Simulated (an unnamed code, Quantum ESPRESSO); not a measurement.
# BN (F-43m): phonons by linear response, part 4 of 4

Wanted: phonon bands, density of states and zone-centre response of BN (F-43m).

Quantum ESPRESSO 7.5; DFT PBE, scalar-relativistic, plane waves, GBRV ultrasoft pseudopotentials.

So far. Step 12 (The LO-TO splitting (1 0 0)): The field moves one mode, from 1027 to 1264 cm⁻¹; the others stay. Step 14 (A changed mass): The top of the path falls from 1264 to 1071 cm⁻¹, a ratio of 0.85; a mode of that atom alone would give 0.71.

**15. Cross-check with the unnamed code**

The same cell goes through another code, with its own cutoff. The potentials differ. Its k mesh is centred on Γ.

This step: DFT PBE, scalar-relativistic, plane waves, PseudoDojo norm-conserving pseudopotentials (unnamed code).

Input file input.yaml:

```yaml
crystal:
  lattice:
    - [-1.8117354644, 0.0, 1.8117354644]
    - [0.0, 1.8117354644, 1.8117354644]
    - [-1.8117354644, 1.8117354644, 0.0]
  atoms:
    - { symbol: B, position: [0.0, 0.0, 0.0] }
    - { symbol: "N", position: [0.75, 0.75, 0.75] }
kpoints:
  mp_grid: { grid: [12, 12, 12] }
hamiltonian:
  xc: pbe
  pseudopotentials: { kind: nc, accuracy: standard }
scf:
  occupations: { method: fixed }
output:
  eigenvalues: true
phonons:
  method: dfpt
  dielectric: true
  rigid_motions: translations
  qmesh: [4, 4, 4]
  temperatures: { t_max: 1000, t_step: 50 }
  qpath:
    path:
      - [[0.0, 0.0, 0.0], [0.0, 0.5, 0.5], [0.0, 0.625, 0.375]]
      - [[-0.375, 0.375, 0.0], [0.0, 0.0, 0.0], [0.0, 0.5, 0.0], [-0.25, 0.5, 0.25], [0.0, 0.5, 0.5]]
    npoints: 12
```

Launch:

```bash
dft run input.yaml --threads 4 --pin off --max-ram 8192MiB --backend cpu --events-out ev --progress --plain --runs-dir out
```

Numbers of over 12 decimals in the logs are rounded to 6 here.

The log of the run:

```text
Warning: phonons: the dynamical matrix that this run interpolates holds no multipole term above the dipole-dipole one, and a site of this crystal is no centre of inversion, so its interpolated transverse optical and acoustic branches and sound speeds can stay off near Gamma, and the density of states and the thermodynamics with them. What a run solves at a wave vector of phonons.qpoints, Gamma apart, where the deck admits one, is free of this, and under fd what a larger phonons.supercell samples
Engine: dft, aarch64-unknown-linux-gnu
Pseudopotentials: kind: nc
Pseudopotential: B, nc, valence charge 3, recommended cutoff 1034.032677 eV (normal), B.nc.paw (PseudoDojo's, or run here from an input of PseudoDojo's; its table is named by hamiltonian.pseudopotentials.accuracy)
Pseudopotential: N, nc, valence charge 5, recommended cutoff 1142.878222 eV (normal), N.nc.paw (PseudoDojo's, or run here from an input of PseudoDojo's; its table is named by hamiltonian.pseudopotentials.accuracy)
Functional definition: PBE
  parameter kappa = 0.804
  parameter beta = 0.066725
  exchange = pbe_x(kappa = kappa, mu = beta*pi^2/3)
  correlation = pbe_c(beta = beta)
Crystal: 2 atoms, lattice volume = 11.894 Å³
Basis set: ecut = 1142.878222 eV, 1037 PW (Γ), exchange–correlation on 60×60×60 points (8 copies of the dense FFT grid, shifted against one another)
Bands: 8, of which v1, the nominal top of the filled ones, is band 4 counted from 1 (3 counted from 0)
Symmetry: 24 space group operations
k-points: 280 of 1728 (irreducible under 4 space group operations, time reversal used)
Non-local potential: B, projectors of the file, l = 0: 2, l = 1: 2
Non-local potential: N, projectors of the file, l = 0: 2, l = 1: 2
Initial density: superposition of atomic densities (chi_scale 0.1, normalization cell, long waves kept (reshape's long-wave potential 0.00 eV rms))
Initial wavefunctions: pseudopotential atomic-orbital guess
Functional: x = pbe(κ = 0.804, μ = 0.219515), c = pbe(β = 0.066725)
SCF iter   1: F=—  HF=-365.358442 eV  |F-HF|=—  |Δ(HF+E_count)|=         —  Δρ=1.48e-1  dr2=2.09e0  ethr=3.10e-3  ⟨swp⟩=5.2  Hψ=14559  notcnv=0  defer=485
preconditioner: auto → none  [insulator: Δε(μ)=5.776 eV  Ē_g=20.271 eV  n_scr=0 (ndim 8)  ℏωp=30.5 eV  f_vac=0.000  ε∞_Penn≈3.3]
SCF iter   2: F=—  HF=-364.760456 eV  |F-HF|=—  |Δ(HF+E_count)|=   5.98e-1  Δρ=6.02e-2  dr2=2.44e-1  ethr=3.10e-3  ⟨swp⟩=2.2  Hψ=6420  notcnv=0  defer=442
SCF iter   3: F=—  HF=-364.709608 eV  |F-HF|=—  |Δ(HF+E_count)|=   5.08e-2  Δρ=2.20e-2  dr2=3.60e-2  ethr=3.05e-3  ⟨swp⟩=2.5  Hψ=3089  notcnv=0  defer=524
SCF iter   4: F=—  HF=-364.705434 eV  |F-HF|=—  |Δ(HF+E_count)|=   4.17e-3  Δρ=2.74e-3  dr2=3.35e-4  ethr=4.50e-4  ⟨swp⟩=3.4  Hψ=4063  notcnv=0  defer=539
SCF iter   5: F=—  HF=-364.705578 eV  |F-HF|=—  |Δ(HF+E_count)|=   1.44e-4  Δρ=2.49e-4  dr2=3.91e-6  ethr=4.19e-6  ⟨swp⟩=3.0  Hψ=3929  notcnv=0  defer=543
SCF iter   6: F=—  HF=-364.705578 eV  |F-HF|=—  |Δ(HF+E_count)|=   3.84e-7  Δρ=2.32e-5  dr2=1.37e-8  ethr=4.89e-8  ⟨swp⟩=2.4  Hψ=3421  notcnv=0  defer=84
SCF iter   7: F=—  HF=-364.705578 eV  |F-HF|=—  |Δ(HF+E_count)|=   9.95e-8  Δρ=2.89e-6  dr2=7.20e-10  ethr=1.72e-10  ⟨swp⟩=2.2  Hψ=3231  notcnv=0  defer=6
SCF iter   8: F=-364.705578 eV  HF=-364.705578 eV  |F-HF|=2.39e-12  |Δ(HF+E_count)|=  1.86e-10  Δρ=2.36e-7  dr2=4.65e-12  ethr=1.25e-12  ⟨swp⟩=7.8  Hψ=12821  notcnv=0
SCF 1 converged in 8 iterations: F = -364.705578 eV  dr2 = 4.65e-12
NSCF: frozen V_eff on 2 k-points
DFPT response loops at Γ: preconditioner auto → none (the input reference at scf.mixing.eps_inf says where Resta's filter doesn't serve); β = 0.50; Broyden in place of MSR1
NSCF: frozen V_eff on 72 k-points
NSCF: frozen V_eff on 1872 k-points
DFPT response loops at q = (0, 0, 0.25) (fractional): mixed as the last ones told, above
NSCF: frozen V_eff on 952 k-points
DFPT response loops at q = (0, 0, -0.5) (fractional): mixed as the last ones told, above
NSCF: frozen V_eff on 1020 k-points
DFPT response loops at q = (0, 0.25, 0.25) (fractional): mixed as the last ones told, above
NSCF: frozen V_eff on 3456 k-points
DFPT response loops at q = (0, 0.25, -0.5) (fractional): mixed as the last ones told, above
NSCF: frozen V_eff on 1872 k-points
DFPT response loops at q = (0, 0.25, -0.25) (fractional): mixed as the last ones told, above
NSCF: frozen V_eff on 560 k-points
DFPT response loops at q = (0, -0.5, -0.5) (fractional): mixed as the last ones told, above
NSCF: frozen V_eff on 1020 k-points
DFPT response loops at q = (0.25, -0.5, -0.25) (fractional): mixed as the last ones told, above
SCF converged after 8 iterations
Free energy (F): -364.705578 eV
Harris-Foulkes:  -364.705578 eV  (|F-HF|=2.39e-12)
Internal energy: -364.705578 eV  (E = F + TS)
E sigma→0 (E₀):  -364.705578 eV
Fermi energy:    11.044671 eV
--- Per-component energies (eV) ---
  E_band       = 25.708764
  E_kinetic    = 255.599321
  E_local      = -163.920826  (includes V_loc(G=0)·N_el)
  E_nonlocal   = -28.950997
  E_hartree    = 48.940504
  E_xc         = -118.826761
  E_vxc        = -134.899716  (∫ρ·V_xc dr)
  E_ewald      = -357.546820
  E_smearing   = -0.000000  (= −TS)
  E_closure    = 0.000000  (closes the sum)
  Σ components = -364.705578   (vs F -364.705578, Δ=0.00e0)
--- Band table (eV; the first three rows and the last of 280) ---
  k-point 0: bands = ["-9.0867", "11.0447", "11.0447", "11.0447", "19.8873", "19.8873", "19.8873", "21.2963"]
  k-point 1: bands = ["-8.9186", "10.1401", "10.8654", "10.8654", "20.0821", "20.1581", "20.1581", "21.8646"]
  k-point 2: bands = ["-8.4208", "8.0554", "10.4287", "10.4287", "20.3782", "20.7886", "20.7886", "23.1936"]
  k-point 279: bands = ["-3.5401", "2.1827", "6.1712", "6.1712", "15.5698", "20.3438", "28.8426", "28.8426"]
--- Phonons (Γ-DFPT): 2 representative perturbations + reference, on 280 of 1728 k-points (Σ response iterations 6) ---
  k mesh reduced under 4 symmetry operations, with k and −k counted as one. Each operation leaves every solved perturbation unchanged. A smaller set is not considered because the run solves the response to a homogeneous field
  ASR residual: 1.953e-4 → 0.000e0 eV/Å²; symmetrization residual: 7.775e-7 eV/Å²
  ASR residual per site (eV/Å²): 4.45e-6 1.95e-4
  Γ frequencies (cm⁻¹): 0.00 0.00 0.00 1029.14 1029.14 1029.14
  ε∞ (high-frequency dielectric tensor):
        4.550208     0.000000     0.000000
        0.000000     4.550208     0.000000
        0.000000     0.000000     4.550208
  ε⁰ (static dielectric tensor: ions relaxed, cell fixed):
        6.886149     0.000000     0.000000
        0.000000     6.886149     0.000000
        0.000000     0.000000     6.886149
  ε⁰ − ε∞ (ionic part):
        2.335941    -0.000000     0.000000
       -0.000000     2.335941     0.000000
        0.000000     0.000000     2.335941
  softest optical mode at Γ: 1029.14 cm⁻¹; the repairs (sum rule, projections) moved no ω² at Γ by more than (1.98 cm⁻¹)²
  Born effective charges Z* (e; rows j = field, columns β = displacement):
    site 0:
         1.91014    0.00000    0.00000
        -0.00000    1.91014    0.00000
        -0.00000    0.00000    1.91014
    site 1:
        -1.91014   -0.00000   -0.00000
         0.00000   -1.91014   -0.00000
         0.00000   -0.00000   -1.91014
  Z* charge neutrality: 1.643e-6 e pre-enforcement
  k-mesh period / interband length: 30.7 Å / 1.29 Å = 23.78 at k = (0.0000, 0.0000, 0.0000), direct gap 8.843 eV — 14 or more, which is no proof of convergence
  optical modes at Γ without the LO–TO term, one row a degenerate level:
      ω (cm⁻¹)  modes    IR ((D/Å)²/amu)
       1029.14      3            41.3895
  optical modes at Γ + LO–TO along q̂ = [1.0000, 0.0000, 0.0000]:
      ω (cm⁻¹)  modes    IR ((D/Å)²/amu)
       1029.14      2            27.5930
       1266.04      1            13.7965
  optical modes at Γ + LO–TO along q̂ = [0.0000, 1.0000, 0.0000]:
      ω (cm⁻¹)  modes    IR ((D/Å)²/amu)
       1029.14      2            27.5930
       1266.04      1            13.7965
  optical modes at Γ + LO–TO along q̂ = [0.0000, 0.0000, 1.0000]:
      ω (cm⁻¹)  modes    IR ((D/Å)²/amu)
       1029.14      2            27.5930
       1266.04      1            13.7965
--- Phonons (arbitrary-q DFPT): 8 irreducible q on the 4×4×4 mesh ---
  q = [0.0000, 0.0000, 0.0000] (star 1, of the zone-centre solve; hermiticity 6.54e-8, symmetrization 2.28e-15): -0.00 -0.00 0.00 1029.14 1029.14 1029.14
  q = [0.0000, 0.0000, 0.2500] (star 8, 2 solved perturbations on 936 of 1728 k-point pairs; hermiticity 1.84e-8, symmetrization 3.38e-14): 350.42 350.42 621.90 997.56 997.56 1230.44
  q = [0.0000, 0.0000, -0.5000] (star 4, 2 solved perturbations on 476 of 1728 k-point pairs; hermiticity 1.44e-8, symmetrization 2.94e-14): 484.54 484.54 957.48 968.98 968.98 1125.72
  q = [0.0000, 0.2500, 0.2500] (star 6, 4 solved perturbations in 1608 linear systems a pass and spin channel, the states on 510 of 1728 k-point pairs; hermiticity 2.40e-8, symmetrization 1.58e-14): 468.41 468.41 642.43 979.40 979.40 1241.36
  q = [0.0000, 0.2500, -0.5000] (star 24, 4 solved perturbations in 5328 linear systems a pass and spin channel, the states on 1728 of 1728 k-point pairs; hermiticity 3.09e-8, symmetrization 3.49e-14): 601.02 713.11 872.57 931.53 973.26 1112.27
  q = [0.0000, 0.2500, -0.2500] (star 12, 4 solved perturbations in 2892 linear systems a pass and spin channel, the states on 936 of 1728 k-point pairs; hermiticity 2.69e-8, symmetrization 1.70e-14): 528.68 683.66 775.92 945.89 1007.17 1129.33
  q = [0.0000, -0.5000, -0.5000] (star 3, 4 solved perturbations in 886 linear systems a pass and spin channel, the states on 280 of 1728 k-point pairs; hermiticity 3.60e-8, symmetrization 1.79e-14): 698.41 698.41 889.11 889.11 1000.28 1139.45
  q = [0.2500, -0.5000, -0.2500] (star 6, 4 solved perturbations in 1544 linear systems a pass and spin channel, the states on 510 of 1728 k-point pairs; hermiticity 2.27e-8, symmetrization 8.06e-15): 773.98 804.18 864.64 952.81 963.90 990.61
  sum rule: each row above includes the acoustic sum rule's correction from the zone centre's row sums; it moved no ω² by more than (1.95 cm⁻¹)²
  mesh force constants: q→R imaginary residual 1.98e-18; ASR residual 1.953e-4 → 0.000e0 eV/Å²; symmetrization residual 2.132e-14 eV/Å²
  interpolated dispersion: 75 rows × 6 modes
  density of states and harmonic sums: on the 32×32×32 q-mesh, interpolated from the force constants of a 4×4×4 supercell (with the dipole–dipole term)
  largest difference from the sums on the solved wave vectors: F 5.37e-3 eV, S 9.52e-6 and C_V 3.93e-6 eV/K
  zero-point energy: 0.312467 eV/cell   skipped modes (ω ≤ 0): 3   left out of the sums: 1.53e-5 of the cell's modes: C_V's classical limit lies that fraction below 3 k_B per atom; for a crystal, a wire or a layer, F and S can be off by more, and a phonons.interpolated_qmesh denser along its periods is the remedy for the sampling
```

Elapsed: 70 s, on 4 threads of Arm Neoverse V2, shared host; peak memory 1.6 GiB; 4.6 min of CPU time.

Numbers from this step:

```
gap on the k-mesh                                                  : 4.525 eV
sum-rule residual before enforcement                               : 1.95e-4 eV/Å²
miss of the charge sum rule                                        : 1.64e-6 e
mean frequency                                                     : 840.1 cm⁻¹
Debye temperature (second moment)                                  : 1617 K
logarithmic mean frequency                                         : 801.6 cm⁻¹
highest optical zone-centre mode (no LO-TO term)                   : 1029 cm⁻¹
lowest optical zone-centre mode                                    : 1029 cm⁻¹
mean high-frequency dielectric constant                            : 4.550
largest Born charge in size (third of the trace)                   : 1.910 e
mean static dielectric constant                                    : 6.886
highest mode moved by the LO-TO term                               : 1266 cm⁻¹
lowest mode on the q mesh (acoustic ones at the zone centre apart) : 350.4 cm⁻¹
zero-point energy per atom                                         : 156.2 meV
```

Transverse modes. Lines of the infrared spectrum (strongest = 100):

```
position (cm⁻¹)  label  IR intensity ((D/Å)²/amu), degenerate modes summed, relative
           1029     T2                                                           100
```

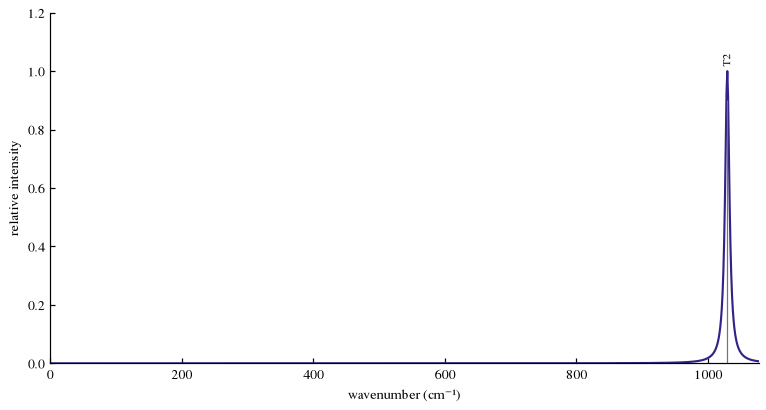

The infrared spectrum, broadened with Lorentzians of width 8 cm⁻¹; bars mark the lines.

**16. The two compared: QE GBRV and the unnamed code, PseudoDojo**

Worked out from the results:

```yaml
root_mean_square_difference: 1.7 cm⁻¹
largest_difference: 3.26 cm⁻¹
root_mean_square_difference_on_the_path: 2.1 cm⁻¹
largest_difference_on_the_path: 3.7 cm⁻¹
```

The 12 of 48 modes that differ most. Frequencies side by side:

```
q (reciprocal lattice)  mode  QE GBRV (cm⁻¹)  unnamed, PseudoDojo (cm⁻¹)
                 0 0 0     1           26.32                          0
                 0 0 0     2           26.32                          0
                 0 0 0     3           26.32                          0
           0 0.25 0.25     4             977                      979.4
           0 0.25 0.25     5             977                      979.4
           0 0.25 -0.5     4           928.8                      931.5
           0 0.25 -0.5     5           970.7                      973.3
          0 0.25 -0.25     4           943.4                      945.9
           0 -0.5 -0.5     3           885.9                      889.1
           0 -0.5 -0.5     4           885.9                      889.1
       0.25 -0.5 -0.25     4           950.2                      952.8
       0.25 -0.5 -0.25     6             988                      990.6
```

The two runs side by side. Further quantities:

```
                                                                               quantity  QE GBRV  unnamed, PseudoDojo
                                                                                mean ε∞    4.606                4.55
largest Born charge in size (e; the first before, the second after the charge sum rule)    1.919                1.91
```

At the solved wavevectors the largest difference (acoustic modes at Γ apart) is 0.3 % of the highest mode.

**17. Outcome**

| Item | Value |
| --- | --- |
| space group after relaxation | F-43m |
| volume per atom | 5.95 Å³ |
| gap on the k-mesh | 4.47 eV |
| highest optical zone-centre mode (no LO-TO term) | 1027 cm⁻¹ |
| highest mode moved by the LO-TO term | 1264 cm⁻¹ |
| mean high-frequency dielectric constant | 4.61 |
| largest Born charge in size (third of the trace) | 1.92 e |
| mean static dielectric constant | 6.97 |
| q mesh | 4×4×4 |
| lowest mode on the q mesh (acoustic ones at the zone centre apart) | 350.8 cm⁻¹ |
| zero-point energy per atom | 155.9 meV |
| heat capacity at 300 K | 8.28 J/(mol atoms K) |
| vibrational entropy at 300 K | 3.48 J/(mol atoms K) |
| imaginary modes on the q mesh | none |
| largest difference from the unnamed code, PseudoDojo | 3.26 cm⁻¹ |

**Reading.** BN (F-43m) is dynamically stable on the 4×4×4 mesh; its spectrum reaches 1264 cm⁻¹. At the PBE level the optical modes of BN (F-43m) at the zone centre (no LO-TO term) lie at 1027 cm⁻¹. Along the directions run, the highest mode that the macroscopic field moves lies at 1264 cm⁻¹. Lattice motion raises the mean dielectric constant from 4.606 to 6.970. Before the sum rule the acoustic modes at Γ stand as far as 26 cm⁻¹ from zero, an error of the finite basis and grid. The Lyddane-Sachs-Teller relation holds: (ωLO/ωTO)² is 1.51 and ε₀/ε∞ is 1.51. QE GBRV and the unnamed code, PseudoDojo differ by 1.7 cm⁻¹ in the root mean square and by 3.3 cm⁻¹ at most, 0.3 % of the highest mode compared (acoustic modes at Γ left out; ph.x's values are those before the sum rule); the two use different potentials, and the cell was not relaxed for the second set. These are harmonic frequencies at zero temperature: anharmonic shifts and linewidths and thermal expansion are left out. The structure comes from a database and need not be the phase that is stable at ambient conditions.

Computed beside measured:

```
                             quantity  measured  PBE GBRV ultrasoft, Quantum ESPRESSO  PBE PseudoDojo norm-conserving
               lattice constant a (Å)    3.6152                        3.623 (+0.2 %)                               -
Raman mode, TO phonon at Gamma (cm⁻¹)      1056                         1027 (-2.7 %)                   1029 (-2.5 %)
```

Measured values from arxiv:cond-mat/0702656 (2007) and arxiv:1812.11146 (2018).

**Verdict.** The lattice constant a is off by +0.2 %: good agreement. The Raman mode is off by -2.7 % at PBE GBRV ultrasoft, Quantum ESPRESSO: good agreement. The grades are ours: good and fair within 0.7 and 1.5 % for the lattice constant a and 3 and 7 % for the Raman mode. Zero-point motion and thermal expansion (measured at up to 295 K) are not in the computed lattice constants and Raman mode.

[Host names and launcher messages were left out of these logs when they were recorded.]

[Logs are printed without paths, hosts, clocks, repeated set-up lines and the standing remarks that a program may print on its own settings, such as how far it seeks lower states.]

[Hosts, paths, dates, database ids (printed as entryN), source tags and the programs' standing remarks are cut or masked in the printed files.]
